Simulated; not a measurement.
**TiCl (quartet): one geometry, many settings**

What do other methods and options give for TiCl (quartet) at this geometry, and how long do they take?

Method: the settings change from run to run; program: unnamed code, Gaussian basis.

25 further runs of the same task are left out: 10 for a known fault of the program, 6 that didn't finish, 9 set aside as unsound or not needed.

### Step 1. The geometry

The geometry is a PBE0/def2-TZVP stationary point (not a proven minimum) of the parent state, kept for this charge and spin.

2 atoms, charge 0, spin multiplicity 4.

Atoms are counted from 1 here; the program's logs count them from 0.

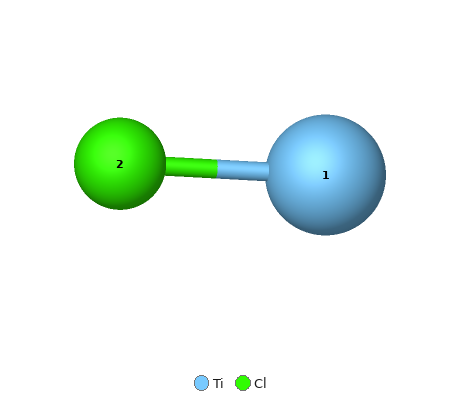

The geometry (titanium blue, chlorine green); atoms are numbered from 1 in the order of the file.

### Step 2. MP2 on ROHF/def2-SVP

in.yaml

```yaml
crystal:
  periodic: [false, false, false]
  atoms:
    - {symbol: Ti, position_ang: [0.000000, 0.000000, 0.000000]}
    - {symbol: Cl, position_ang: [0.000000, 0.000000, 2.208423]}
basis:
  gaussian: {orbitals: def2-SVP}
magnetization: {spin_polarized: false, initial_magnetization: 3}
correlation: {method: mp2, electrons: outside_noble_gas}
scf: {lower_state_search: full}
```

Run with:

```
dft run in.yaml --threads 1 --pin off --events-out ev --progress --plain --max-ram 2393MiB
```

The program printed, shortened:

```text
Functional definition: HF
  name "HF"
  cite "Fock, Z. Phys. 61, 126 (1930) doi:10.1007/BF01340294"
  parent pbe
[...]
508 factors; integrals over basis functions are off by at most 1.2e-3 eV
[...]
mean field -35585.10794303 eV, -1307.7285964540 hartree, gradient 3.5e-6 eV, S^2 3.750000; 34 other end points of the search recorded, 0 dependent functions left out
[...]
14 core orbitals not correlated: weight in the atoms' cores, before any rotation towards them, 0.997 or more for the frozen orbitals, at most 0.002 for the correlated occupied ones
reference -35585.10794303 eV, -1307.7285964540 hartree; 7, 4 occupied and 28, 31 virtual orbitals, 508 factors
second order -4.26358143 eV of doubles, -0.00861409 eV of singles
Total energy: -35589.38013855 eV, -1307.8855967435 hartree
```

It took 10 s on 1 thread of Arm Neoverse V2, shared host.

### Step 3. BCCD(T) on ROHF/def2-SVP

in.yaml: that of step 2 with these lines changed.

```diff
@@ -8,3 +8,2 @@
 magnetization: {spin_polarized: false, initial_magnetization: 3}
-correlation: {method: mp2, electrons: outside_noble_gas}
-scf: {lower_state_search: full}
+correlation: {method: bccd_t, electrons: valence}
```

Same command.

The program printed, shortened:

```text
Functional definition: HF
  name "HF"
  cite "Fock, Z. Phys. 61, 126 (1930) doi:10.1007/BF01340294"
  parent pbe
[...]
508 factors; integrals over basis functions are off by at most 1.2e-3 eV
[...]
mean field -35585.10794303 eV, -1307.7285964540 hartree, gradient 3.5e-6 eV, S^2 3.750000; 30 other end points of the search recorded, 0 dependent functions left out
[...]
determinant -35585.10794303 eV, -1307.7285964540 hartree, with singles and doubles -35594.12978465 eV, -1308.0601430183 hartree
determinant -35585.05641096 eV, -1307.7267026851 hartree, with singles and doubles -35594.07756082 eV, -1308.0582238280 hartree
determinant -35584.89228159 eV, -1307.7206710423 hartree, with singles and doubles -35594.01233570 eV, -1308.0558268489 hartree
determinant -35584.83789511 eV, -1307.7186723757 hartree, with singles and doubles -35593.83228864 eV, -1308.0492102413 hartree
[...]
determinant -35584.83789511 eV, -1307.7186723757 hartree, with singles and doubles -35593.83373301 eV, -1308.0492633211 hartree
determinant -35584.48678833 eV, -1307.7057694396 hartree, with singles and doubles -35593.64514786 eV, -1308.0423329445 hartree
determinant -35584.39504224 eV, -1307.7023978332 hartree, with singles and doubles -35593.76220435 eV, -1308.0466346913 hartree
10 core orbitals not correlated: weight in the atoms' cores, before any rotation towards them, 1.000 or more for the frozen orbitals, at most 0.000 for the correlated occupied ones
reference -35585.10794303 eV, -1307.7285964540 hartree; 11, 8 occupied and 28, 31 virtual orbitals, 508 factors
second order -8.09891689 eV of doubles, -0.06755555 eV of singles
cycle   1  -9.02016777 eV  change    1.2e-2 eV  update   8.9e-3
[...]
cycle  13  -9.02060843 eV  change    1.0e-6 eV  update   1.0e-5
perturbative correction -0.20396587 eV, -0.0074956076 hartree
Total energy: -35594.33251733 eV, -1308.0675933069 hartree
```

It took 36 s on 1 thread of Arm Neoverse V2, shared host.

From the report: correlation -9.2246 eV; largest double amplitude 0.03.

### Step 4. CASSCF(7,5)/def2-SVP

in.yaml: that of step 3 with these lines changed.

```diff
@@ -8,2 +8,3 @@
 magnetization: {spin_polarized: false, initial_magnetization: 3}
-correlation: {method: bccd_t, electrons: valence}
+correlation: {active_space: {window: {electrons: 7, orbitals: 5}, states: [{multiplicity: 4, weights: [0.5, 1]}]}}
+output: {forces: true}
```

Launched as before.

The program printed, shortened:

```text
Functional definition: HF
  name "HF"
  cite "Fock, Z. Phys. 61, 126 (1930) doi:10.1007/BF01340294"
  parent pbe
[...]
876 factors; integrals over basis functions are off by at most 1.5e-7 eV
[...]
mean field -35585.10805159 eV, -1307.7286004434 hartree, gradient 6.1e-6 eV, S^2 3.750000; 26 other end points of the search recorded, 0 dependent functions left out
reference -35585.10805159 eV, -1307.7286004434 hartree; 21, 18 occupied and 28, 31 virtual orbitals, 876 factors
state -35584.19477203 eV, -1307.6950380386 hartree
state -35579.47822514 eV, -1307.5217081374 hartree
[...]
Total energy: -35581.05040744 eV, -1307.5794847712 hartree
Atom 0 at     0.000000     0.000000     0.000000 Å, force    -0.000000    -0.000000    -4.447675 eV/Å
Atom 1 at     0.000000     0.000000     2.208423 Å, force     0.000000     0.000000     4.447675 eV/Å
Dipole moment:    -0.001213     0.000042     0.234316 e Å
```

It took 54 s on 1 thread of Arm Neoverse V2, shared host.

From the report: 10 determinants; active occupations (of the averaged states) 2.00, 1.67, 1.33, 1.00, 1.00.

### Step 5. The runs in one table

```
                                        level         correlated  functions  energy (eV)  time
                         MP2 on ROHF/def2-SVP  outside noble gas         49  -35589.3801  10 s
                     BCCD(T) on ROHF/def2-SVP            valence         49  -35594.3325  36 s
CASSCF(7,5)/def2-SVP (mean of several states)                            49  -35581.0504  54 s
```

### Step 6. Outcome

```
quantity                                                value
    runs                                                    3
quickest                           MP2 on ROHF/def2-SVP, 10 s
 slowest  CASSCF(7,5)/def2-SVP (mean of several states), 54 s
```

What this shows: Total energies in different bases, with other cores or another treatment of relativity can't be set against each other. CASSCF(7,5)/def2-SVP (mean of several states) took 5 times as long as MP2 on ROHF/def2-SVP; the jobs differ in more than the method.
